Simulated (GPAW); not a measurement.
# Li₂Se: electron bands

Li₂Se in the cubic space group Fm3̄m; a = 6.005 Å. The plot shows bands calculated in GPAW with the PBE functional (a plane-wave cutoff of 600 eV). Dots are the computed points. Zero is the top of the valence band.

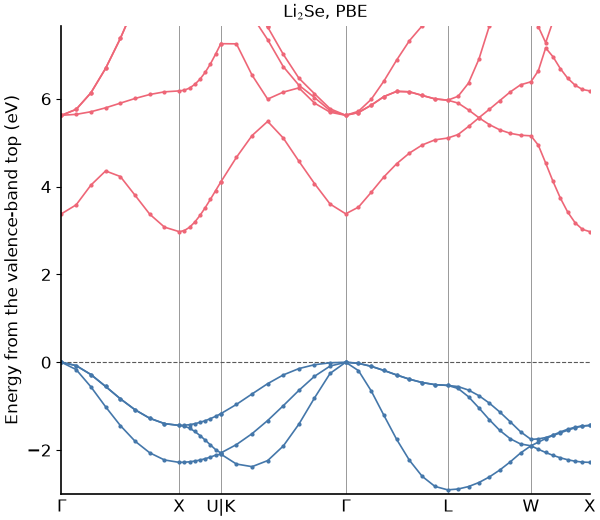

**Where on the path does the valence band peak?** At Γ.

**Where does the lowest empty state lie?** At X.

**Is the gap on this path direct, and how large is it?** Indirect, 2.97 eV; the smallest vertical gap is 3.38 eV.

PBE as a rule gives too small a gap, so the measured one is probably larger. Spin–orbit coupling isn't included.

Measured cost of this study's runs, whether or not they are used above (GPAW, PBE, Li2Se, 3 atoms, cutoff 600 eV), all on 4 MPI ranks of Arm Neoverse V2, shared host:

| run | k-mesh | wall time |
| --- | --- | --- |
| SCF | 8×8×8 | 4.5 s |
| bands | – | 5.1 s |

Each time is that of one step. Some steps read the files of earlier runs, which need not all be listed here.
